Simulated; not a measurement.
**Run report: C6H, single-point calculation**

- system: C6H (slab, 14 atoms in the cell)
- method: DFT PBE, scalar-relativistic, plane waves, PAW, PAW set soft_1, no spin polarisation

The structure derives from a Materials Project entry. Figures and captions count atoms from 1; the log counts them from 0 in places.

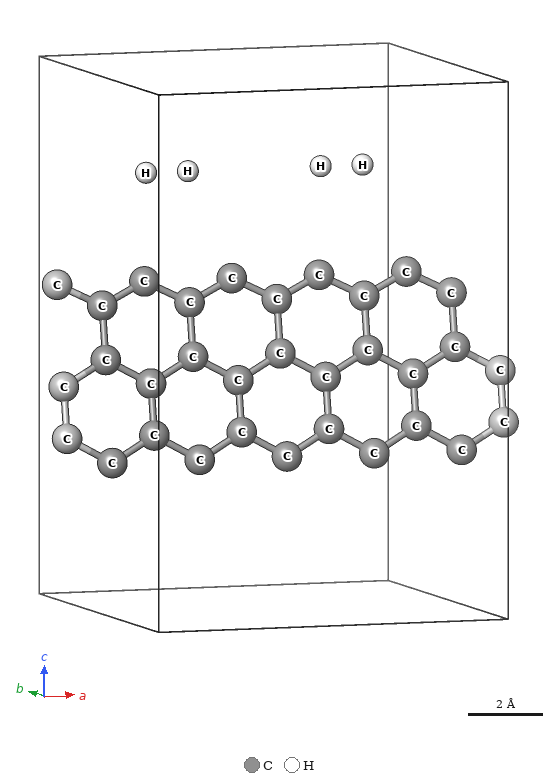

*The structure (ball-and-stick view of the 2 repeat of the cell, with the vacuum cut short, seen slightly off an axis; neighbours outside the cell are drawn fainter). An atom can appear more than once, as a periodic image.*

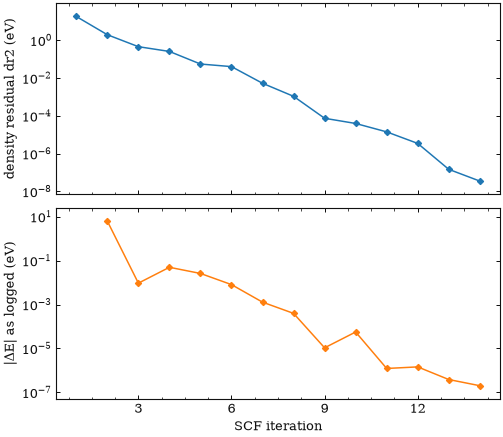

*Convergence of the self-consistent field: density residual dr2 and size of the energy change against the SCF iteration.*

The residual falls at every step.

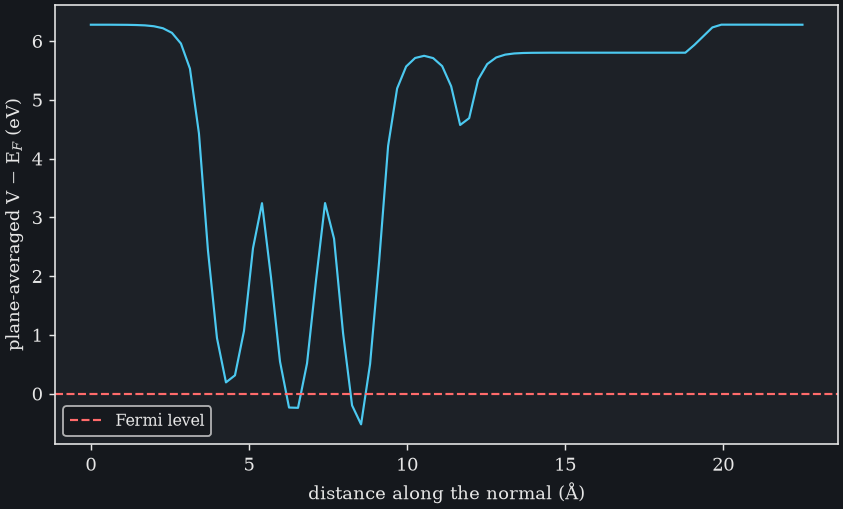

*Plane average of the electrostatic potential energy of an electron across the cell, from the Fermi level.*

The vacuum level lies 5.80 eV above the Fermi level on the upper side and 6.28 eV on the lower.

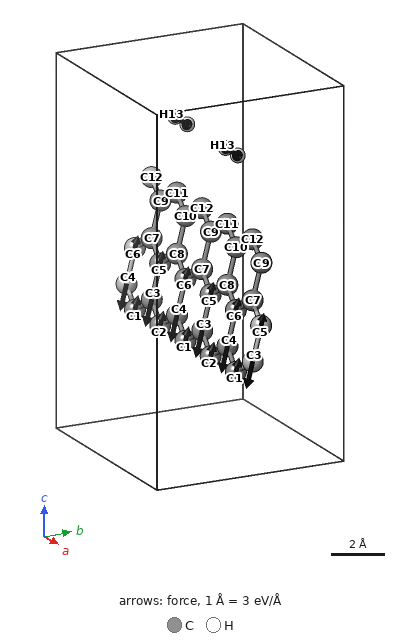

*Forces on the atoms as black arrows (ball-and-stick view of the 2 repeat of the cell, with the vacuum cut short, seen slightly off an axis; neighbours outside the cell are drawn fainter; atoms are numbered from 1 in the order of the input); the smallest are left out.*

The largest act on H13 (4.57 eV/Å); H14 (4.52 eV/Å); C3 (3.28 eV/Å); C4 (3.25 eV/Å), among others. The geometry is not a stationary point of this energy.

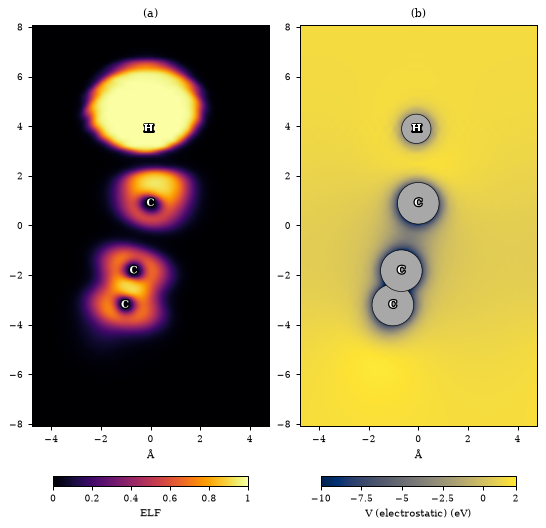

*(a) electron localisation function; (b) electrostatic potential energy of an electron on the (100) plane of the calculation cell, a cut from vacuum to vacuum. Grey discs, where drawn, cover atomic cores.*

Atoms in the plane: C and H. Core electrons are frozen (PAW), so the fields are smoothed inside the atomic spheres.

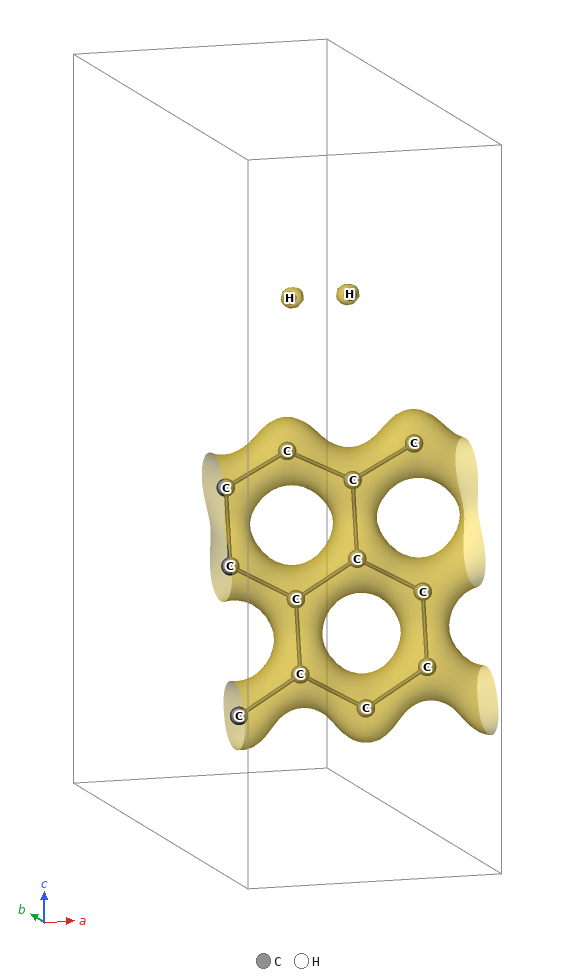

*Isosurface of the valence pseudo-density at 1 e/Å³ (yellow), seen slightly off an axis. Sticks mark near contacts.*

At this value the density is joined into chains; it holds about 50 % of the electrons treated as valence. It is pinched off along the H–H (1.18 Å) contacts. On the grid the lowest density along these lines, outside the cores, is 0.72 e/Å³ (H–H, 1.18 Å), 2.1 e/Å³ (C–C, 1.38 Å), 2 e/Å³ (C–C, 1.42 Å) and 1.7 e/Å³ (C–C, 1.49 Å).

The input and output of the run follow.

Input file
```yaml
crystal:
  lattice:
    - [4.9326910638, 0.0, 0.0]
    - [-1.233172766, 8.7858796651, 0.0]
    - [0.0, 0.0, 22.7907133841]
  atoms:
    - { symbol: C, position: [0.0197005045, 0.0788020181, 0.1755100831] }
    - { symbol: C, position: [0.5197005045, 0.0788020181, 0.1755100831] }
    - { symbol: C, position: [0.2746256306, 0.0985025226, 0.2058124647] }
    - { symbol: C, position: [0.7746256306, 0.0985025226, 0.2058124647] }
    - { symbol: C, position: [0.2844758829, 0.1379035317, 0.2664172279] }
    - { symbol: C, position: [0.7844758829, 0.1379035317, 0.2664172279] }
    - { symbol: C, position: [0.0392967069, 0.1571967486, 0.2959398808] }
    - { symbol: C, position: [0.5392967069, 0.1571967486, 0.2959398808] }
    - { symbol: C, position: [0.0496769807, 0.1987213712, 0.3592739175] }
    - { symbol: C, position: [0.5496769807, 0.1987213712, 0.3592739175] }
    - { symbol: C, position: [0.3040736564, 0.2163109051, 0.3857147091] }
    - { symbol: C, position: [0.8040736564, 0.2163109051, 0.3857147091] }
    - { symbol: H, position: [0.3071637874, 1.2075161382, 0.5173472715] }
    - { symbol: H, position: [0.5465868497, 1.2075161382, 0.5173472715] }
basis:
  ecutwfc: 420
kpoints:
  mp_grid: { grid: [6, 3, 1] }
hamiltonian:
  xc: pbe
  pseudopotentials: { kind: paw, paw: { folder: soft_1 } }
scf:
  occupations: { method: gaussian, width: 0.1 }
output:
  forces: true
  eigenvalues: true
  write_density: true
  write_potential: true
  elf: true
  volumetric_format: npy
efield:
  axis: 3
  dipole_correction: true
  ramp_width: 0.04
```

Run as:
```bash
dft run input.yaml --threads 1 --pin off --max-ram 3072MiB --backend cpu --events-out ev --progress --plain --runs-dir out
```

Log
```
Engine: dft, aarch64-unknown-linux-gnu
Pseudopotentials: kind: paw
Pseudopotential: C, paw, valence charge 4, recommended cutoff 420 eV (normal), [file]
Pseudopotential: H, paw, valence charge 1, recommended cutoff 420 eV (normal), [file]
Functional definition: PBE
  parameter kappa = 0.804
  parameter beta = 0.06672455060314922
  exchange = pbe_x(kappa = kappa, mu = beta*pi^2/3)
  correlation = pbe_c(beta = beta)
Crystal: 14 atoms, lattice volume = 987.705 Å³
Basis set: ecut = 420 eV, 19263 PW (Γ), exchange–correlation on 72×120×320 points (8 copies of the dense FFT grid, shifted against one another)
Bands: 39, of which v1, the nominal top of the filled ones, is band 25 counted from 1 (24 counted from 0)
Symmetry: 1 space group operations
Space group: P1 (ITA 1), of the structure as read, at distance tolerance 1.0e-4 Å
k-points: 10 of 18 (time reversal used)
Non-local potential: C, projectors of the file, l = 0: 2, l = 1: 2, l = 2: 1
Non-local potential: H, projectors of the file, l = 0: 2, l = 1: 1
PAW form: soft (Blöchl's): semilocal exchange-correlation on the pseudo side does not see the compensation charge
PAW one-centre angular grid: C, 110 points (default); XC on 64 Gauss nodes
PAW one-centre angular grid: H, 110 points (default); XC on 64 Gauss nodes
Initial wavefunctions: pseudopotential atomic-orbital guess
Functional: x = pbe(κ = 0.804, μ = 0.2195149727645171), c = pbe(β = 0.06672455060314922)
SCF iter   1: F=—  HF=-3035.101038 eV  |F-HF|=—  |Δ(HF+E_count)|=         —  Δρ=4.12e-2  dr2=1.81e1  ethr=3.10e-3  p=-0.000 e·Å  D=-9.29e-8 V/Å  ΔV_dip=0.00 eV  dr2_dipole=7.62e-1  V_vac-E_F(+/−)=8.67/8.67 eV  ⟨swp⟩=7.6  Hψ=1993  notcnv=0  defer=32
efield: sawtooth ramp at fractional position 0.8264 (placed from the atoms, in the widest stretch of the axis that holds none; the zero of the levels goes with the place), width 0.0400; the density the first Hamiltonian is built on has a dipole p = -0.000 e·Å; the dipole correction subtracts the counter field D = -9.29e-8 V/Å, which shifts the + side's vacuum level by +0.00 eV against the − side's; the planar-averaged density in the ramp window peaks in size at 4.7e-7 e/Å³
preconditioner: auto → LDOS  [insulator: Δε(μ)=0.117 eV  Ē_g=12.572 eV  σ=0.100 eV  W_gap=0.59  n_scr=86 (ndim 8)  ℏωp=7.8 eV  f_vac=0.757  D(μ)=9.78/eV (n_scr^D=32)  ε∞_Penn≈1.4  β→1.0]
SCF iter   2: F=—  HF=-3028.870184 eV  |F-HF|=—  |Δ(HF+E_count)|=    6.23e0  Δρ=1.14e-2  dr2=1.96e0  ethr=3.10e-3  p=0.194 e·Å  D=3.55e-2 V/Å  ΔV_dip=-0.81 eV  dr2_dipole=6.04e-2  V_vac-E_F(+/−)=6.26/7.06 eV  ⟨swp⟩=3.9  Hψ=1011  notcnv=0  defer=74
SCF iter   3: F=—  HF=-3028.860811 eV  |F-HF|=—  |Δ(HF+E_count)|=   9.37e-3  Δρ=3.76e-3  dr2=4.57e-1  ethr=3.10e-3  p=0.125 e·Å  D=2.29e-2 V/Å  ΔV_dip=-0.52 eV  dr2_dipole=1.58e-2  V_vac-E_F(+/−)=6.39/6.91 eV  ⟨swp⟩=3.5  Hψ=795  notcnv=0  defer=74
SCF iter   4: F=—  HF=-3028.811436 eV  |F-HF|=—  |Δ(HF+E_count)|=   4.94e-2  Δρ=2.96e-3  dr2=2.56e-1  ethr=9.13e-4  p=0.111 e·Å  D=2.04e-2 V/Å  ΔV_dip=-0.46 eV  dr2_dipole=1.97e-2  V_vac-E_F(+/−)=6.09/6.55 eV  ⟨swp⟩=2.1  Hψ=399  notcnv=0  defer=74
SCF iter   5: F=—  HF=-3028.785546 eV  |F-HF|=—  |Δ(HF+E_count)|=   2.59e-2  Δρ=1.50e-3  dr2=5.52e-2  ethr=5.11e-4  p=0.103 e·Å  D=1.89e-2 V/Å  ΔV_dip=-0.43 eV  dr2_dipole=1.98e-7  V_vac-E_F(+/−)=5.91/6.34 eV  ⟨swp⟩=2.3  Hψ=496  notcnv=0  defer=68
SCF iter   6: F=—  HF=-3028.777498 eV  |F-HF|=—  |Δ(HF+E_count)|=   8.05e-3  Δρ=1.26e-3  dr2=4.03e-2  ethr=1.10e-4  p=0.106 e·Å  D=1.94e-2 V/Å  ΔV_dip=-0.44 eV  dr2_dipole=5.58e-3  V_vac-E_F(+/−)=5.79/6.23 eV  ⟨swp⟩=2.6  Hψ=532  notcnv=0  defer=68
SCF iter   7: F=—  HF=-3028.776216 eV  |F-HF|=—  |Δ(HF+E_count)|=   1.28e-3  Δρ=5.14e-4  dr2=5.29e-3  ethr=8.05e-5  p=0.112 e·Å  D=2.06e-2 V/Å  ΔV_dip=-0.47 eV  dr2_dipole=6.05e-4  V_vac-E_F(+/−)=5.77/6.23 eV  ⟨swp⟩=1.2  Hψ=472  notcnv=0  defer=67
SCF iter   8: F=—  HF=-3028.775821 eV  |F-HF|=—  |Δ(HF+E_count)|=   3.95e-4  Δρ=2.52e-4  dr2=1.08e-3  ethr=1.06e-5  p=0.115 e·Å  D=2.11e-2 V/Å  ΔV_dip=-0.48 eV  dr2_dipole=7.60e-5  V_vac-E_F(+/−)=5.78/6.26 eV  ⟨swp⟩=2.2  Hψ=529  notcnv=0  defer=67
SCF iter   9: F=—  HF=-3028.775832 eV  |F-HF|=—  |Δ(HF+E_count)|=   1.07e-5  Δρ=6.91e-5  dr2=7.43e-5  ethr=2.15e-6  p=0.116 e·Å  D=2.12e-2 V/Å  ΔV_dip=-0.48 eV  dr2_dipole=9.53e-6  V_vac-E_F(+/−)=5.79/6.27 eV  ⟨swp⟩=2.1  Hψ=535  notcnv=0  defer=67
SCF iter  10: F=—  HF=-3028.775888 eV  |F-HF|=—  |Δ(HF+E_count)|=   5.61e-5  Δρ=4.20e-5  dr2=3.95e-5  ethr=1.49e-7  p=0.115 e·Å  D=2.11e-2 V/Å  ΔV_dip=-0.48 eV  dr2_dipole=1.46e-6  V_vac-E_F(+/−)=5.80/6.28 eV  ⟨swp⟩=2.2  Hψ=537  notcnv=0  defer=68
SCF iter  11: F=—  HF=-3028.775886 eV  |F-HF|=—  |Δ(HF+E_count)|=   1.23e-6  Δρ=2.04e-5  dr2=1.42e-5  ethr=7.89e-8  p=0.115 e·Å  D=2.10e-2 V/Å  ΔV_dip=-0.48 eV  dr2_dipole=1.47e-6  V_vac-E_F(+/−)=5.80/6.28 eV  ⟨swp⟩=1.0  Hψ=322  notcnv=0  defer=68
SCF iter  12: F=—  HF=-3028.775888 eV  |F-HF|=—  |Δ(HF+E_count)|=   1.45e-6  Δρ=1.15e-5  dr2=3.48e-6  ethr=2.84e-8  p=0.114 e·Å  D=2.10e-2 V/Å  ΔV_dip=-0.48 eV  dr2_dipole=3.30e-7  V_vac-E_F(+/−)=5.80/6.28 eV  ⟨swp⟩=1.0  Hψ=322  notcnv=0  defer=68
SCF iter  13: F=—  HF=-3028.775888 eV  |F-HF|=—  |Δ(HF+E_count)|=   3.86e-7  Δρ=3.27e-6  dr2=1.48e-7  ethr=6.97e-9  p=0.114 e·Å  D=2.09e-2 V/Å  ΔV_dip=-0.48 eV  dr2_dipole=4.06e-10  V_vac-E_F(+/−)=5.80/6.28 eV  ⟨swp⟩=1.1  Hψ=341  notcnv=0  defer=68
SCF iter  14: F=-3028.775888 eV  HF=-3028.775888 eV  |F-HF|=9.42e-8  |Δ(HF+E_count)|=   2.02e-7  Δρ=1.51e-6  dr2=3.54e-8  ethr=2.00e-10  p=0.114 e·Å  D=2.09e-2 V/Å  ΔV_dip=-0.48 eV  dr2_dipole=4.38e-10  V_vac-E_F(+/−)=5.80/6.28 eV  ⟨swp⟩=32.2  Hψ=4425  notcnv=0
SCF 1 converged in 14 iterations: F = -3028.775888 eV  dr2 = 3.54e-8
  greatest PAW one-centre occupation: 0.699 electrons in one spin orbital (limit 2), on the C atom at site 10 (counted from 0), in its partial waves of l = 0
WARN: The output density's exchange-correlation potential varies sharply where the density is thin. Do not read a vacuum level from v_tot or v_xc, or from such a field of the output density. On a cell that repeats whose density bears no net charge and no dipole along the vacuum's axis use v_es (v_loc + v_h of the components); under efield.dipole_correction with no amplitude use v_es + v_field, which holds any external_charges[].barrier, or the levels of the report's work_function block, which leave it out; under a non-zero efield.amplitude the vacuum is tilted and has no level; on a cell that repeats and bears such a dipole with no correction it is tilted too, and efield.dipole_correction with no amplitude gives each side of its ramp a level where efield: is served; in a cell that repeats whose density bears a net charge (total_charge, or a fill off its count) it is curved and has none; of a slab under crystal.periodic whose density bears no net charge use v_es, which has a level on each side, short of where the two are joined; of another it falls or rises all the way out and has none; of a slab beside external_charges read slab_vacuum_level instead, which it has where they leave it neutral. The grid or the basis barely resolves most such structure, and the values can differ between equally converged runs; as a rule a tighter scf.convergence.dr2_threshold does not remove it. Where the density itself ripples (under the LDA too) a higher basis.ecutwfc lessens it. The files hold the spikes' plane waves up to the density's cutoff. Files: v_tot_of_output_density and the like, and their columns of v_z.tsv (output.write_potential); v_xc_of_output_density and the like, and their columns of v_comp_z.tsv (output.write_potential_components). Measured: with its Gaussian average of σ = 0.25 Å subtracted twice, the exchange-correlation potential is over 0.1 eV at 2435 of the grid points where the equally averaged density (valence and model cores) is under 1e-3 e/Å³, and 0.467 eV at the most among them, at an averaged density of 9.5e-4 e/Å³. The input density's (outcome.potential() and, of a run that writes arrays, v_tot and v_xc) is over 0.1 eV, so measured, at 2690 points of its own thin density, 0.695 eV at the most. See output.write_potential in the manual, Limitations
SCF converged after 14 iterations
Free energy (F): -3028.775888 eV
Harris-Foulkes:  -3028.775888 eV  (|F-HF|=9.42e-8)
Internal energy: -3028.713262 eV  (E = F + TS)
E sigma→0 (E₀):  -3028.744575 eV
Entropy (-TS):   -0.062626 eV (-4.473 meV/atom)
Fermi energy:    -4.498163 eV
Dipole field:    D = 0.020911 V/Å  (p = 0.114140 e·Å, saw-weighted, corrected)
Work function:   Φ+ = 5.8011 eV   Φ− = 6.2777 eV
Levels:          The Fermi level and band energies are counted from a zero that moves with the ramp; work functions are not
--- Per-component energies (eV) ---
  E_band       = -613.363113
  E_kinetic    = 1056.720353
  E_local      = -15826.973332  (includes V_loc(G=0)·N_el)
  E_nonlocal   = 287.822864
  E_hartree    = 7330.204373
  E_xc         = -569.019374
  E_vxc        = -700.183523  (∫ρ·V_xc dr)
  E_paw        = -1199.789846  (= ΣΔE_a)
  E_vpaw       = -92.494362  (= ΣTr[D̂ρ^β])
  E_aug_tail   = -0.001279  (compensation charges beyond the density's cutoff)
  E_efield     = 0.001193  (sawtooth field / dipole correction)
  E_vefield    = 1.326018  (∫n·V_field dr)
  E_ewald      = 5892.321786
  E_smearing   = -0.062626  (= −TS)
  E_closure    = 0.000000  (closes the sum)
  Σ components = -3028.775888   (vs F -3028.775888, Δ=0.00e0)
--- Forces (eV/Å), atoms counted from 1 ---
  atom   1  C     -0.01299037     0.41486013     1.66890839
  atom   2  C      0.01309915     0.41842972     1.68926416
  atom   3  C     -0.00996687    -0.79950299    -3.17755149
  atom   4  C      0.01049728    -0.79177606    -3.15571863
  atom   5  C     -0.04484039     0.37003853     1.46368284
  atom   6  C      0.04365126     0.37603195     1.47524056
  atom   7  C      0.02185343    -0.00425028    -0.02233884
  atom   8  C     -0.02423140     0.01824515     0.04791982
  atom   9  C     -0.00959102    -0.03888249    -0.21127634
  atom  10  C      0.00691756     0.07512508     0.25504855
  atom  11  C     -0.19589102    -0.04312123    -0.09891466
  atom  12  C      0.15647024    -0.00520650     0.17315796
  atom  13  H      4.56800859     0.00610626    -0.07330799
  atom  14  H     -4.52298038     0.00371927    -0.03422290
  max |Σ_I F_I| component: 1.83e-4 eV/Å
--- Band table (eV; the first three rows and the last of 10) ---
  k-point 0: bands = ["-23.1018", "-21.4117", "-19.0693", "-18.9403", "-18.8976", "-17.2798", "-17.0587", "-15.2789", "-15.2591", "-14.6503", "-11.5478", "-11.4043", "-11.0835", "-10.6210", "-10.3810", "-9.3850", "-9.2038", "-7.7136", "-7.6309", "-7.3897", "-6.5285", "-6.4683", "-4.9736", "-4.7796", "-4.7667", "-3.9028", "-3.8019", "-3.4842", "-2.0716", "-1.5789", "-0.5229", "-0.1079", "0.2796", "0.9355", "1.1915", "1.5349", "1.7962", "1.9742", "2.1550"]
  k-point 1: bands = ["-23.1018", "-21.4117", "-19.0693", "-18.9403", "-18.8976", "-17.2798", "-17.0587", "-15.2789", "-15.2591", "-14.6503", "-11.5478", "-11.4043", "-11.0837", "-10.6210", "-10.3810", "-9.3851", "-9.2039", "-7.7137", "-7.6308", "-7.3898", "-6.5285", "-6.4683", "-4.9735", "-4.7795", "-4.7666", "-3.9028", "-3.8012", "-3.4842", "-2.0716", "-1.5789", "-0.5271", "0.1696", "0.2796", "0.8559", "1.1953", "1.4145", "1.5645", "2.0259", "2.0690"]
  k-point 2: bands = ["-22.9806", "-21.2947", "-20.1342", "-18.9616", "-18.6266", "-17.2503", "-16.4070", "-15.8088", "-14.5671", "-13.9553", "-12.2027", "-10.9364", "-10.8839", "-10.8415", "-10.6165", "-9.6771", "-9.2394", "-8.2010", "-7.6438", "-7.6002", "-7.2437", "-6.3120", "-5.0432", "-4.7020", "-4.6050", "-4.0265", "-3.8685", "-3.5782", "-1.7478", "-0.5773", "-0.2784", "-0.1228", "0.0726", "1.1589", "1.3947", "1.6664", "1.9643", "2.1831", "2.2876"]
  k-point 9: bands = ["-22.0263", "-22.0074", "-20.3744", "-20.3587", "-18.1113", "-18.0992", "-14.4557", "-14.4438", "-13.2206", "-13.2080", "-12.5601", "-12.5567", "-10.9982", "-10.9877", "-10.2849", "-10.2695", "-9.7881", "-9.7726", "-8.1164", "-8.0989", "-7.5139", "-6.0820", "-6.0700", "-4.5696", "-4.5324", "-4.4629", "-4.4259", "-1.4688", "-1.4589", "-0.8470", "1.1554", "1.1817", "1.5097", "1.9086", "2.1618", "2.4754", "2.6497", "2.8017", "2.9541"]
```

Key numbers

```json
{"quantity": "outcome", "value": "converged"}
{"quantity": "electrons treated", "value": "50"}
{"quantity": "free energy", "value": "−3028.7759 eV"}
{"quantity": "work function, top face", "value": "5.80 eV"}
{"quantity": "work function, bottom face", "value": "6.28 eV"}
{"quantity": "Fermi energy", "value": "−4.498 eV"}
{"quantity": "gap on the k-point mesh", "value": "0.07 eV"}
{"quantity": "work function (upper face)", "value": "5.80 eV"}
{"quantity": "largest force (length of the vector)", "value": "4.569 eV/Å"}
{"quantity": "hardware", "value": "1 thread of Arm Neoverse V2, 24 GiB of memory available, shared host"}
{"quantity": "wall time", "value": "65 s"}
{"quantity": "peak memory", "value": "0.85 GiB"}
```

Remarks

The program warns: the exchange-correlation potential is rough where the density is thin.
